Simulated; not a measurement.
**Geometry relaxation, with input and output: Th2Ge (part 1 of 2)**

System: Th2Ge (I4/mcm, 6 atoms in the cell).
Method: DFT PBEsol, scalar-relativistic, plane waves, PAW, no spin polarisation.

The structure derives from a Materials Project entry. It belongs to a series of runs on one base structure; here: volume 26.931 Å³/atom. Figures and captions count atoms from 1; the log counts them from 0 in places.

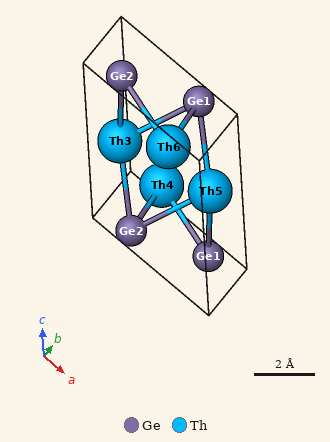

The starting structure (ball-and-stick view of the cell of the calculation, seen slightly off an axis; atoms are numbered from 1 in the order of the input).

**The input**
```yaml
crystal:
  lattice:
    - [-3.6686660912, 3.6686660912, 3.001420495]
    - [3.6686660912, -3.6686660912, 3.001420495]
    - [3.6686660912, 3.6686660912, -3.001420495]
  atoms:
    - { symbol: Ge, position: [0.75, 0.75, 0.0] }
    - { symbol: Ge, position: [0.25, 0.25, 0.0] }
    - { symbol: Th, position: [0.1648260372, 0.3351739628, 0.5] }
    - { symbol: Th, position: [0.3351739628, 0.8351739628, 0.1703479256] }
    - { symbol: Th, position: [0.8351739628, 0.6648260372, 0.5] }
    - { symbol: Th, position: [0.6648260372, 0.1648260372, 0.8296520744] }
basis:
  ecutwfc: 420
  ecutrho_ratio: 4
kpoints:
  mp_grid: { grid: [4, 4, 4] }
hamiltonian:
  xc: pbesol
scf:
  occupations: { method: gaussian, width: 0.05 }
output:
  forces: true
  stress: true
  eigenvalues: true
relax:
  f_tol: 0.04
  max_steps: 40
  cell: { stress_tol: 0.4, fix: [volume] }
```

Launched with:
```bash
dft run input.yaml --threads 4 --pin off --max-ram 8192MiB --backend cpu --events-out ev --progress --plain --runs-dir out
```

**The program's output**
```
Engine: dft, aarch64-unknown-linux-gnu
Pseudopotentials: kind: paw
Pseudopotential: Ge, paw, valence charge 14, recommended cutoff 420 eV (normal), Ge.paw
Pseudopotential: Th, paw, valence charge 12, recommended cutoff 420 eV (normal), Th.paw
Functional definition: PBEsol
  exchange = pbesol_x
  correlation = pbesol_c
Crystal: 6 atoms, lattice volume = 161.586 Å³
Basis set: ecut = 420 eV, 3115 PW (Γ), exchange–correlation on 90×90×90 points (8 copies of the dense FFT grid, shifted against one another)
Bands: 46, of which v1, the nominal top of the filled ones, is band 38 counted from 1 (37 counted from 0)
Symmetry: 16 space group operations
Space group: I4/mcm (ITA 140), of the structure as read, at distance tolerance 5.4e-5 Å
k-points: 13 of 64
Non-local potential: Ge, projectors of the file, l = 0: 2, l = 1: 2, l = 2: 3, l = 3: 1
Non-local potential: Th, projectors of the file, l = 0: 3, l = 1: 2, l = 2: 2, l = 3: 3
PAW form: soft (Blöchl's): semilocal exchange-correlation on the pseudo side does not see the compensation charge
PAW frozen core: Ge, regenerated for the run's functional, and the local potential with it (the file was generated under x = pbe(κ = 0.804, μ = 0.2195149727645171), c = pbe(β = 0.06672455060314922))
PAW frozen core: Th, regenerated for the run's functional, and the local potential with it (the file was generated under x = pbe(κ = 0.804, μ = 0.2195149727645171), c = pbe(β = 0.06672455060314922))
PAW one-centre angular grid: Ge, 590 points (default); XC on 64 Gauss nodes
PAW one-centre angular grid: Th, 590 points (default); XC on 64 Gauss nodes
Initial density: superposition of atomic densities (neutral atoms: chi_scale 0, normalization atom), corrected by the library's trained network
Initial wavefunctions: pseudopotential atomic-orbital guess
Functional: x = pbesol(κ = 0.804, μ = 0.12345679012345678), c = pbesol(β = 0.046)
SCF iter   1: F=—  HF=-60735.007440 eV  |F-HF|=—  |Δ(HF+E_count)|=         —  Δρ=4.02e-3  dr2=1.52e-2  ethr=1.77e-3  ⟨swp⟩=5.5  Hψ=2407  notcnv=0
preconditioner: auto → Resta (q_TF=auto, 2.406 Å⁻¹)  ε∞=3.5  [insulator: Δε(μ)=0.064 eV  Ē_g=15.142 eV  σ=0.050 eV  W_gap=0.59  n_scr=34 (ndim 8)  ℏωp=24.1 eV  f_vac=0.000  D(μ)=4.49/eV (n_scr^D=34)  ε∞_Penn≈3.5]
SCF iter   2: F=—  HF=-60735.002901 eV  |F-HF|=—  |Δ(HF+E_count)|=   4.54e-3  Δρ=2.24e-3  dr2=3.88e-3  ethr=2.00e-5  ⟨swp⟩=2.2  Hψ=1272  notcnv=0  defer=31
SCF iter   3: F=—  HF=-60735.003527 eV  |F-HF|=—  |Δ(HF+E_count)|=   6.26e-4  Δρ=4.53e-4  dr2=1.81e-4  ethr=5.11e-6  ⟨swp⟩=2.0  Hψ=1007  notcnv=0  defer=31
SCF iter   4: F=—  HF=-60735.003294 eV  |F-HF|=—  |Δ(HF+E_count)|=   2.33e-4  Δρ=1.63e-4  dr2=3.02e-5  ethr=2.38e-7  ⟨swp⟩=2.0  Hψ=1008  notcnv=0  defer=31
SCF iter   5: F=—  HF=-60735.003342 eV  |F-HF|=—  |Δ(HF+E_count)|=   4.78e-5  Δρ=3.60e-5  dr2=3.33e-6  ethr=3.97e-8  ⟨swp⟩=2.1  Hψ=1009  notcnv=0  defer=31
SCF iter   6: F=—  HF=-60735.003341 eV  |F-HF|=—  |Δ(HF+E_count)|=   1.14e-6  Δρ=1.17e-5  dr2=1.25e-7  ethr=4.39e-9  ⟨swp⟩=2.0  Hψ=1008  notcnv=0  defer=31
SCF iter   7: F=-60735.003341 eV  HF=-60735.003341 eV  |F-HF|=3.86e-8  |Δ(HF+E_count)|=   8.85e-8  Δρ=4.34e-6  dr2=1.38e-8  ethr=1.32e-10  ⟨swp⟩=11.2  Hψ=2574  notcnv=0
SCF 1 converged in 7 iterations: F = -60735.003341 eV  dr2 = 1.38e-8
  greatest PAW one-centre occupation: 0.998 electrons in one spin orbital (limit 2), on the Ge atom at site 1 (counted from 0), in its partial waves of l = 2
relax step   1: F+E_penalty+E_count = -60735.00334074 eV  Δ(F+E_penalty+E_count) = +0.000e0 eV  max|allowed force component| = 4.968e-2 eV/Å  Δτ_max = 0.0000 Å  P = -0.089 GPa  Ω = 161.586 Å³  fix = [volume]  reactions: volume -0.089 GPa  (7 SCF iters, dr2 threshold 1.00e-7 eV, accepted)
Basis set: ecut = 420 eV, 3145 PW (Γ), exchange–correlation on 90×90×90 points (8 copies of the dense FFT grid, shifted against one another)
Initial density: handed on by an earlier stage of this run
Initial wavefunctions: those handed on with the density
iter 1 solved again at ethr=2.70e-5 eV; its pass at ethr=3.10e-3 eV (dr2=2.05e-2 eV) is discarded
SCF iter   1: F=—  HF=-60735.011164 eV  |F-HF|=—  |Δ(HF+E_count)|=         —  Δρ=2.00e-3  dr2=2.05e-2  ethr=2.70e-5  ⟨swp⟩=1.6  Hψ=3213  notcnv=0
preconditioner: auto → Resta (q_TF=auto, 2.406 Å⁻¹)  ε∞=3.5  [insulator: Δε(μ)=0.054 eV  Ē_g=15.114 eV  σ=0.050 eV  W_gap=0.54  n_scr=34 (ndim 8)  ℏωp=24.1 eV  f_vac=0.000  D(μ)=4.67/eV (n_scr^D=34)  ε∞_Penn≈3.5]
SCF iter   2: F=—  HF=-60735.006708 eV  |F-HF|=—  |Δ(HF+E_count)|=   4.46e-3  Δρ=7.76e-4  dr2=1.13e-3  ethr=2.70e-5  ⟨swp⟩=2.0  Hψ=724  notcnv=0
preconditioner: auto → Kerker (q_TF=auto, 2.406 Å⁻¹)  [metal: Δε(μ)=0.034 eV  Ē_g=15.137 eV  σ=0.050 eV  W_gap=0.36  n_scr=34 (ndim 8)  ℏωp=24.1 eV  f_vac=0.000  D(μ)=5.38/eV (n_scr^D=46)]
SCF iter   3: F=—  HF=-60735.006409 eV  |F-HF|=—  |Δ(HF+E_count)|=   2.99e-4  Δρ=3.37e-4  dr2=1.64e-4  ethr=1.48e-6  ⟨swp⟩=2.3  Hψ=1050  notcnv=0
SCF iter   4: F=—  HF=-60735.006414 eV  |F-HF|=—  |Δ(HF+E_count)|=   4.62e-6  Δρ=1.11e-4  dr2=1.95e-5  ethr=2.16e-7  ⟨swp⟩=2.0  Hψ=1033  notcnv=0
SCF iter   5: F=—  HF=-60735.006402 eV  |F-HF|=—  |Δ(HF+E_count)|=   1.20e-5  Δρ=3.42e-5  dr2=1.67e-6  ethr=2.56e-8  ⟨swp⟩=2.0  Hψ=1037  notcnv=0
SCF iter   6: F=-60735.006402 eV  HF=-60735.006402 eV  |F-HF|=7.19e-8  |Δ(HF+E_count)|=   1.81e-7  Δρ=6.40e-6  dr2=7.97e-8  ethr=7.89e-10  ⟨swp⟩=8.8  Hψ=2853  notcnv=0
SCF 2 converged in 6 iterations: F = -60735.006402 eV  dr2 = 7.97e-8
relax step   2: F+E_penalty+E_count = -60735.00640181 eV  Δ(F+E_penalty+E_count) = -3.061e-3 eV  max|allowed force component| = 4.513e-2 eV/Å  Δτ_max = 0.0230 Å  P = -0.290 GPa  Ω = 161.586 Å³  energy of the carried Pulay correction = -9.556e-18 eV  fix = [volume]  reactions: volume -0.290 GPa  (6 SCF iters, dr2 threshold 6.00e-7 eV, accepted)
iter 1 solved again at ethr=5.62e-6 eV; its pass at ethr=3.10e-3 eV (dr2=4.27e-3 eV) is discarded
SCF iter   1: F=—  HF=-60735.008943 eV  |F-HF|=—  |Δ(HF+E_count)|=         —  Δρ=9.61e-4  dr2=4.41e-3  ethr=5.62e-6  ⟨swp⟩=1.9  Hψ=2653  notcnv=0
preconditioner: auto → Kerker (q_TF=auto, 2.406 Å⁻¹)  [metal: Δε(μ)=0.024 eV  Ē_g=15.134 eV  σ=0.050 eV  W_gap=0.25  n_scr=34 (ndim 8)  ℏωp=24.1 eV  f_vac=0.000  D(μ)=5.48/eV (n_scr^D=46)]
SCF iter   2: F=—  HF=-60735.008251 eV  |F-HF|=—  |Δ(HF+E_count)|=   6.92e-4  Δρ=5.34e-4  dr2=1.53e-3  ethr=5.62e-6  ⟨swp⟩=1.2  Hψ=601  notcnv=0
SCF iter   3: F=—  HF=-60735.007924 eV  |F-HF|=—  |Δ(HF+E_count)|=   3.27e-4  Δρ=8.93e-5  dr2=1.04e-5  ethr=2.01e-6  ⟨swp⟩=2.1  Hψ=751  notcnv=0
SCF iter   4: F=—  HF=-60735.007974 eV  |F-HF|=—  |Δ(HF+E_count)|=   4.96e-5  Δρ=3.75e-5  dr2=2.17e-6  ethr=1.37e-8  ⟨swp⟩=2.1  Hψ=1047  notcnv=0
SCF iter   5: F=—  HF=-60735.007972 eV  |F-HF|=—  |Δ(HF+E_count)|=   1.89e-6  Δρ=1.08e-5  dr2=4.17e-7  ethr=2.86e-9  ⟨swp⟩=2.0  Hψ=1039  notcnv=0
SCF iter   6: F=-60735.007972 eV  HF=-60735.007972 eV  |F-HF|=1.36e-8  |Δ(HF+E_count)|=   9.48e-8  Δρ=2.95e-6  dr2=2.18e-8  ethr=1.68e-10  ⟨swp⟩=8.6  Hψ=2779  notcnv=0
SCF 3 converged in 6 iterations: F = -60735.007972 eV  dr2 = 2.18e-8
relax step   3: F+E_penalty+E_count = -60735.00797155 eV  Δ(F+E_penalty+E_count) = -1.570e-3 eV  max|allowed force component| = 1.207e-2 eV/Å  Δτ_max = 0.0098 Å  P = -0.236 GPa  Ω = 161.586 Å³  energy of the carried Pulay correction = -9.556e-18 eV  fix = [volume]  reactions: volume -0.236 GPa  (6 SCF iters, dr2 threshold 1.27e-7 eV, accepted)
Initial wavefunctions: pseudopotential atomic-orbital guess (no wavefunctions were taken with the density)
iter 1 solved again at ethr=1.46e-7 eV; its pass at ethr=3.10e-3 eV (dr2=1.11e-4 eV) is discarded
SCF iter   1: F=—  HF=-60735.007883 eV  |F-HF|=—  |Δ(HF+E_count)|=         —  Δρ=2.81e-4  dr2=2.65e-6  ethr=1.46e-7  ⟨swp⟩=3.8  Hψ=4195  notcnv=0
preconditioner: auto → Kerker (q_TF=auto, 2.406 Å⁻¹)  [metal: Δε(μ)=0.013 eV  Ē_g=15.135 eV  σ=0.050 eV  W_gap=0.14  n_scr=34 (ndim 8)  ℏωp=24.1 eV  f_vac=0.000  D(μ)=5.24/eV (n_scr^D=38)]
SCF iter   2: F=—  HF=-60735.007975 eV  |F-HF|=—  |Δ(HF+E_count)|=   9.29e-5  Δρ=1.42e-4  dr2=6.85e-7  ethr=3.49e-9  ⟨swp⟩=1.6  Hψ=613  notcnv=0
SCF iter   3: F=—  HF=-60735.007972 eV  |F-HF|=—  |Δ(HF+E_count)|=   3.16e-6  Δρ=1.28e-6  dr2=1.90e-9  ethr=5.05e-12  ⟨swp⟩=8.2  Hψ=2901  notcnv=0
SCF iter   4: F=-60735.007972 eV  HF=-60735.007972 eV  |F-HF|=1.53e-10  |Δ(HF+E_count)|=   2.84e-9  Δρ=4.40e-7  dr2=2.37e-10  ethr=2.50e-12  ⟨swp⟩=4.1  Hψ=1740  notcnv=0
SCF 4 converged in 4 iterations: F = -60735.007972 eV  dr2 = 2.37e-10
relax step   4: F+E_penalty+E_count = -60735.00797231 eV  Δ(F+E_penalty+E_count) = -7.590e-7 eV  max|allowed force component| = 1.212e-2 eV/Å  Δτ_max = 0.0000 Å  P = -0.236 GPa  Ω = 161.586 Å³  fix = [volume]  reactions: volume -0.236 GPa  stress off target by 1.70e-2 GPa on what of the cell is left free  SCF on the basis re-selected at this cell (its energy is not comparable with the rows above)  (4 SCF iters)
```

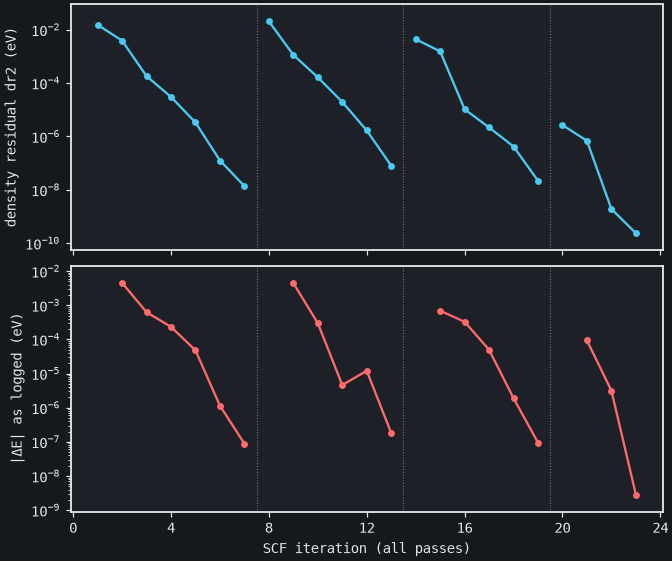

Convergence of the self-consistent field: density residual dr2 and size of the energy change against the SCF iteration. The dotted lines part the SCF passes of the relaxation: geometry steps, rejected trials and re-solves on a re-selected basis. The passes take 7, 6, 6 and 4 iterations.

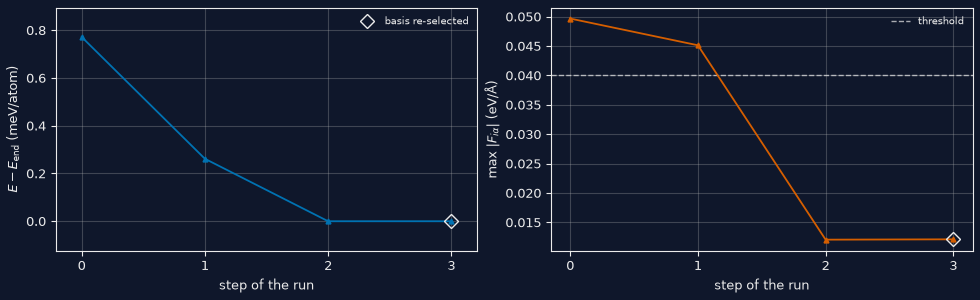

Progress of the relaxation, step by step (the first geometry is step 0 here and step 1 in the log).

Run time: the PBEsol fixed-volume relaxation behind this (6 atoms in its input) took 9.7 s of wall time on 4 threads of Arm Neoverse V1, with a peak memory of 0.63 GiB. The host was shared, and the program was a development build.
